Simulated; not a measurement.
# Electronic density of states of 1H-MoTe₂ bilayer

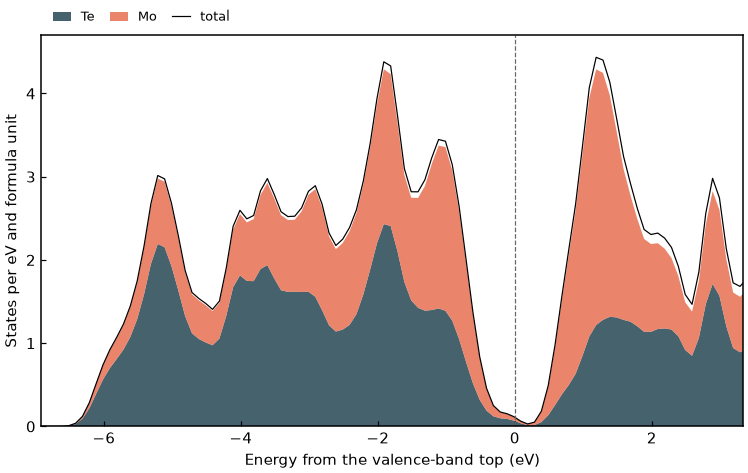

1H-MoTe₂ bilayer, with a = 3.518 Å in the plane. Calculated with the PBEsol functional (a plane-wave cutoff of 420 eV and 12 × 12 × 1 k-points). The curves are smoothed (Gaussian, σ = 0.11 eV). Zero is the top of the valence band.

The uppermost 1 eV of the filled states is a mix of Mo 4d (56 %) and Te 5p (39 %). A gap of 0.6 eV follows; the lowest empty states (up to 1.5 eV above the edge) are mainly Mo 4d (62 %) with Te 5p (31 %). On a band path, which meets the edges better than this mesh, the gap is 0.5 eV. The tallest filled peak in the plot stands near −1.9 eV and is a mix of Te 5p (53 %) and Mo 4d (42 %).

PBEsol as a rule gives too small a gap. The run has no spin–orbit coupling, which matters for Te.

Run time: 31 s on 4 threads of Intel Xeon at 2.50GHz (Skylake/Cascade Lake), shared host (SCF, states at listed k-points and DOS, PBEsol, Te2Mo, 6 atoms, k-mesh 12×12×1, cutoff 420 eV).
